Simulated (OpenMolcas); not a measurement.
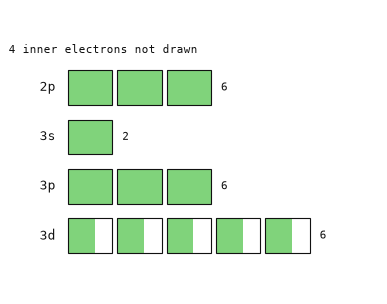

The outer shells of the leading configuration of the lowest level: a box for each of the 2l + 1 orbitals, shaded by the share of the shell that is filled, with the electron count at the right.

# Multiconfigurational calculation for Ni⁴⁺ (part 1 of 2)

- system: Ni⁴⁺, among 6 point charges of −1.2 e at 1.82 Å, tetragonal octahedron (D4h), axial distortion 1.04, whose field is part of the energies.
- method: state-averaged CASSCF, active space 6 electrons in the shell 3d, basis ANO-RCC-VDZP, DKH2 scalar Hamiltonian, spin-orbit coupling by RASSI with atomic mean-field integrals (OpenMolcas)

### Input file
```
&GATEWAY
Coord
1

Ni 0.0 0.0 0.0
Basis=ANO-RCC-VDZP
Group=XYZ
NoMove
AngMom=0.0 0.0 0.0
AMFI
XField
3 Angstrom 0
1.820000 0.000000 0.000000 -1.200000
0.000000 1.820000 0.000000 -1.200000
0.000000 0.000000 1.892800 -1.200000
&SEWARD
&RASSCF
FileOrb=start.orb
Symmetry=1
Spin=5
nActEl=6 0 0
Inactive=3 6
Ras2=5 0
CIRoot=5 5 1
SDav=5
CIMx=300
Iter=120 100
PrWF=0.3
OrbListing=Nothing
MaxOrb=0
>>> COPY $Project.JobIph JOB001
&RASSCF
FileOrb=start.orb
Symmetry=1
Spin=3
nActEl=6 0 0
Inactive=3 6
Ras2=5 0
CIRoot=45 45 1
SDav=45
CIMx=300
Iter=120 100
PrWF=0.3
OrbListing=Nothing
MaxOrb=0
>>> COPY $Project.JobIph JOB002
&RASSCF
FileOrb=start.orb
Symmetry=1
Spin=1
nActEl=6 0 0
Inactive=3 6
Ras2=5 0
CIRoot=50 50 1
SDav=50
CIMx=300
Iter=120 100
PrWF=0.3
OrbListing=Nothing
MaxOrb=0
>>> COPY $Project.JobIph JOB003
&RASSI
NrOfJobIphs=3 5 45 50
1 2 3 4 5
1 2 3 4 5 6 7 8 9 10 11 12 13 14 15 16 17 18 19 20 21 22 23 24 25 26 27
28 29 30 31 32 33 34 35 36 37 38 39 40 41 42 43 44 45
1 2 3 4 5 6 7 8 9 10 11 12 13 14 15 16 17 18 19 20 21 22 23 24 25 26 27
28 29 30 31 32 33 34 35 36 37 38 39 40 41 42 43 44 45 46 47 48 49 50
IphNames
JOB001
JOB002
JOB003
EJob
SpinOrbit
DIPRint=1.0
SOCoupling=1000.0
Subsets=2
Property=9
'ANGMOM' 1 'ANGMOM' 2 'ANGMOM' 3 'MLTPL  1' 1 'MLTPL  1' 2 'MLTPL  1' 3
'AMFI' 1 'AMFI' 2 'AMFI' 3
SOProperty=3
'ANGMOM' 1 'ANGMOM' 2 'ANGMOM' 3
```

The file start.orb holds starting orbitals from an earlier step. A driver script formed the levels outside the program, from RASSI's spin-orbit matrix and the active-space energies, averaged over the components of each term or state.

Command:
```bash
OMP_NUM_THREADS=1 MOLCAS_MEM=1689 MOLCAS_PROJECT=a pymolcas a.inp > a.log  # once for each step of the input, in one work folder
```

### Output (extracts)
```
--- SEWARD ---
Basis set label: NI.ANO-RCC...5S4P2D1F.

      Electronic valence basis set:
      ------------------
      Associated Effective Charge  28.000000 au
      Associated Actual Charge     28.000000 au
      Nuclear Model: Point charge

      Shell  nPrim  nBasis  Cartesian Spherical Contaminant
         s      21       5        X
         p      15       4        X
         d      10       2                 X
         f       6       1                 X
                  Relativistic Douglas-Kroll-Hess integrals:
                    - DKH order of Hamiltonian: 2
                    - DKH order of Properties : 0
                  Atomic mean-field integrals
--- RASSCF ---
Wave function specifications:
      -----------------------------

      Number of closed shell electrons          18
      Number of electrons in active shells       6
      Max number of holes in RAS1 space          0
      Max nr of electrons in RAS3 space          0
      Number of inactive orbitals                9
      Number of active orbitals                  5
      Number of secondary orbitals              20
      Spin quantum number                      2.0
      State symmetry                             1
Orbital specifications:
      -----------------------

      Symmetry species                           1   2
                                                ag  au
      Frozen orbitals                            0   0
      Inactive orbitals                          3   6
      Active orbitals                            5   0
      RAS1 orbitals                              0   0
      RAS2 orbitals                              5   0
      RAS3 orbitals                              0   0
      Secondary orbitals                         7  13
      Deleted orbitals                           0   0
      Number of basis functions                 15  19
      Number of CSFs                             5
      Number of root(s) required                 5
      Iter CI   SX   CI       RASSCF       Energy    max ROT     max BLB   max BLB  Level Ln srch  Step   QN
          iter iter root      energy       change     param      element    value   shift minimum  type update
 Nr of preliminary CI iterations:   1
      Total energies have been shifted. Add                -1000.00 au
        1   1    6    0  -522.37958106    0.00E+00   2.09E-01*   8  15 1  8.75E-01*  0.00   0.00    SX    NO
        2   1    5    0  -523.22194631   -8.42E-01*  3.84E-02    6  12 2  4.09E-01*  0.00   0.00    SX    NO
        3   1    5    0  -523.25811938   -3.62E-02* -3.28E-02    4  10 2 -9.90E-02*  0.00   0.00    SX    NO
        4   1    5    0  -523.26554402   -7.42E-03*  1.77E-02    6  12 2  7.48E-02*  0.00   0.00    SX    NO
        5   1    4    0  -523.26782294   -2.28E-03* -6.55E-03    5  11 2 -4.17E-02*  0.00   0.63    QN   YES
        6   1    4    0  -523.26909629   -1.27E-03*  2.99E-04    5  11 2 -1.17E-03*  0.00   1.04    QN   YES
        7   1    3    0  -523.26909818   -1.89E-06* -4.07E-06    6  12 2  5.64E-05   0.00   1.00    QN   YES
        8   1    3    0  -523.26909818   -1.26E-09  -5.72E-07    6  12 2  6.88E-06   0.00   1.15    QN   YES
      Convergence after  8 iterations
        9   1    3    0  -523.26909818   -2.25E-11  -5.72E-07    3   9 1 -2.02E-08   0.00   1.15    QN   YES
      Natural orbitals and occupation numbers for root  1
      sym 1:   1.000000   1.000000   1.000000   2.000000   1.000000
      Natural orbitals and occupation numbers for root  2
      sym 1:   1.000000   2.000000   1.000000   1.000000   1.000000
      Natural orbitals and occupation numbers for root  3
      sym 1:   2.000000   1.000000   1.000000   1.000000   1.000000
::    RASSCF root number  1 Total energy:  -1523.27359269
::    RASSCF root number  2 Total energy:  -1523.27359269
::    RASSCF root number  3 Total energy:  -1523.27137881
::    RASSCF root number  4 Total energy:  -1523.26544624
::    RASSCF root number  5 Total energy:  -1523.26148046
--- RASSCF ---
Wave function specifications:
      -----------------------------

      Number of closed shell electrons          18
      Number of electrons in active shells       6
      Max number of holes in RAS1 space          0
      Max nr of electrons in RAS3 space          0
      Number of inactive orbitals                9
      Number of active orbitals                  5
      Number of secondary orbitals              20
      Spin quantum number                      1.0
      State symmetry                             1
Orbital specifications:
      -----------------------

      Symmetry species                           1   2
                                                ag  au
      Frozen orbitals                            0   0
      Inactive orbitals                          3   6
      Active orbitals                            5   0
      RAS1 orbitals                              0   0
      RAS2 orbitals                              5   0
      RAS3 orbitals                              0   0
      Secondary orbitals                         7  13
      Deleted orbitals                           0   0
      Number of basis functions                 15  19
      Number of CSFs                            45
      Number of root(s) required                45
      Iter CI   SX   CI       RASSCF       Energy    max ROT     max BLB   max BLB  Level Ln srch  Step   QN
          iter iter root      energy       change     param      element    value   shift minimum  type update
 Nr of preliminary CI iterations:   1
      Total energies have been shifted. Add                -1000.00 au
        1   1    4    0  -523.06562973    0.00E+00   8.74E-03    8  15 1 -2.39E-02*  0.00   0.00    SX    NO
        2   1    4    0  -523.06626472   -6.35E-04*  3.49E-03    5  11 2 -1.89E-02*  0.00   0.00    SX    NO
        3   1    4    0  -523.06638311   -1.18E-04* -2.29E-03    5  11 2  9.01E-03*  0.00   0.00    SX    NO
        4   1    4    0  -523.06642326   -4.01E-05*  1.35E-03    5  11 2 -5.67E-03*  0.00   0.00    SX    NO
        5   1    4    0  -523.06643765   -1.44E-05* -5.04E-04    5  11 2  3.35E-03*  0.00   0.63    QN   YES
        6   1    3    0  -523.06644562   -7.97E-06*  1.05E-06    8  15 1 -4.36E-06   0.00   1.00    QN   YES
        7   1    2    0  -523.06644562   -2.50E-11  -2.29E-08    4  12 2 -2.31E-07   0.00   1.01    QN   YES
      Convergence after  7 iterations
        8   1    2    0  -523.06644562   -2.27E-13  -2.29E-08    4  12 2 -3.27E-08   0.00   1.01    QN   YES
      Natural orbitals and occupation numbers for root  1
      sym 1:   1.606738   1.536131   0.989271   1.309201   0.558659
      Natural orbitals and occupation numbers for root  2
      sym 1:   1.606738   1.309201   0.989271   1.536131   0.558659
      Natural orbitals and occupation numbers for root  3
      sym 1:   1.566238   1.305601   0.555220   1.566238   1.006703
::    RASSCF root number  1 Total energy:  -1523.14302473
::    RASSCF root number  2 Total energy:  -1523.14302473
::    RASSCF root number  3 Total energy:  -1523.14223055
::    RASSCF root number  4 Total energy:  -1523.13995349
::    RASSCF root number  5 Total energy:  -1523.13995349
::    RASSCF root number  6 Total energy:  -1523.13987208
::    RASSCF root number  7 Total energy:  -1523.13536547
::    RASSCF root number  8 Total energy:  -1523.13488732
::    RASSCF root number  9 Total energy:  -1523.13488732
::    RASSCF root number 10 Total energy:  -1523.13410611
::    RASSCF root number 11 Total energy:  -1523.13374723
::    RASSCF root number 12 Total energy:  -1523.12371473
::    RASSCF root number 13 Total energy:  -1523.12371473
::    RASSCF root number 14 Total energy:  -1523.12283659
::    RASSCF root number 15 Total energy:  -1523.11718889
::    RASSCF root number 16 Total energy:  -1523.11661357
::    RASSCF root number 17 Total energy:  -1523.11661357
::    RASSCF root number 18 Total energy:  -1523.11505159
::    RASSCF root number 19 Total energy:  -1523.11468423
::    RASSCF root number 20 Total energy:  -1523.11468423
::    RASSCF root number 21 Total energy:  -1523.11436785
::    RASSCF root number 22 Total energy:  -1523.10618037
::    RASSCF root number 23 Total energy:  -1523.10605328
::    RASSCF root number 24 Total energy:  -1523.10605328
::    RASSCF root number 25 Total energy:  -1523.10169166
::    RASSCF root number 26 Total energy:  -1523.10115432
::    RASSCF root number 27 Total energy:  -1523.09816919
::    RASSCF root number 28 Total energy:  -1523.09811206
::    RASSCF root number 29 Total energy:  -1523.09811206
::    RASSCF root number 30 Total energy:  -1523.09738379
--- RASSCF ---
Wave function specifications:
      -----------------------------

      Number of closed shell electrons          18
      Number of electrons in active shells       6
      Max number of holes in RAS1 space          0
      Max nr of electrons in RAS3 space          0
      Number of inactive orbitals                9
      Number of active orbitals                  5
      Number of secondary orbitals              20
      Spin quantum number                      0.0
      State symmetry                             1
Orbital specifications:
      -----------------------

      Symmetry species                           1   2
                                                ag  au
      Frozen orbitals                            0   0
      Inactive orbitals                          3   6
      Active orbitals                            5   0
      RAS1 orbitals                              0   0
      RAS2 orbitals                              5   0
      RAS3 orbitals                              0   0
      Secondary orbitals                         7  13
      Deleted orbitals                           0   0
      Number of basis functions                 15  19
      Number of CSFs                            50
      Number of root(s) required                50
      Iter CI   SX   CI       RASSCF       Energy    max ROT     max BLB   max BLB  Level Ln srch  Step   QN
          iter iter root      energy       change     param      element    value   shift minimum  type update
 Nr of preliminary CI iterations:   1
      Total energies have been shifted. Add                -1000.00 au
        1   1    4    0  -522.96552747    0.00E+00  -4.31E-03    6  13 1 -1.18E-02*  0.00   0.00    SX    NO
        2   1    4    0  -522.96568623   -1.59E-04* -1.73E-03    4  12 2 -9.51E-03*  0.00   0.00    SX    NO
        3   1    4    0  -522.96571583   -2.96E-05* -1.14E-03    4  12 2  4.52E-03*  0.00   0.00    SX    NO
        4   1    4    0  -522.96572596   -1.01E-05* -6.71E-04    4  12 2 -2.86E-03*  0.00   0.00    SX    NO
        5   1    4    0  -522.96572960   -3.63E-06* -2.52E-04    4  12 2  1.69E-03*  0.00   0.63    QN   YES
        6   1    2    0  -522.96573163   -2.03E-06*  3.44E-07    6  13 1 -1.32E-06   0.00   1.00    QN   YES
        7   1    2    0  -522.96573163   -6.82E-13  -1.80E-08    4  12 2 -1.62E-07   0.00   0.44    QN   YES
      Convergence after  7 iterations
        8   1    2    0  -522.96573163   -9.09E-13  -1.80E-08    4  12 2 -1.53E-08   0.00   0.44    QN   YES
      Natural orbitals and occupation numbers for root  1
      sym 1:   0.302139   1.796781   0.289639   1.805721   1.805721
      Natural orbitals and occupation numbers for root  2
      sym 1:   0.345209   1.806560   0.946388   1.818053   1.083790
      Natural orbitals and occupation numbers for root  3
      sym 1:   1.083790   1.806560   0.345209   0.946388   1.818053
::    RASSCF root number  1 Total energy:  -1523.08238098
::    RASSCF root number  2 Total energy:  -1523.07856172
::    RASSCF root number  3 Total energy:  -1523.07856172
::    RASSCF root number  4 Total energy:  -1523.07822135
::    RASSCF root number  5 Total energy:  -1523.07471474
::    RASSCF root number  6 Total energy:  -1523.07471474
::    RASSCF root number  7 Total energy:  -1523.07402890
::    RASSCF root number  8 Total energy:  -1523.06959281
::    RASSCF root number  9 Total energy:  -1523.06850806
::    RASSCF root number 10 Total energy:  -1523.06736730
::    RASSCF root number 11 Total energy:  -1523.06639297
::    RASSCF root number 12 Total energy:  -1523.06583861
::    RASSCF root number 13 Total energy:  -1523.06583861
::    RASSCF root number 14 Total energy:  -1523.06370770
::    RASSCF root number 15 Total energy:  -1523.06162274
::    RASSCF root number 16 Total energy:  -1523.06162274
::    RASSCF root number 17 Total energy:  -1523.06039649
::    RASSCF root number 18 Total energy:  -1523.05908563
::    RASSCF root number 19 Total energy:  -1523.05876445
::    RASSCF root number 20 Total energy:  -1523.05334178
::    RASSCF root number 21 Total energy:  -1523.05313219
::    RASSCF root number 22 Total energy:  -1523.05313219
::    RASSCF root number 23 Total energy:  -1523.02441734
::    RASSCF root number 24 Total energy:  -1523.01347498
::    RASSCF root number 25 Total energy:  -1523.01121288
::    RASSCF root number 26 Total energy:  -1523.01121288
::    RASSCF root number 27 Total energy:  -1523.00417671
::    RASSCF root number 28 Total energy:  -1523.00236603
::    RASSCF root number 29 Total energy:  -1522.96899986
::    RASSCF root number 30 Total energy:  -1522.96899986
```

(Continued in part 2.) Outcome of the run: converged.

Timing: the OpenMolcas run behind this needed 17 s on one thread of Intel Xeon 6975P-C (Granite Rapids). The host was shared with other jobs.
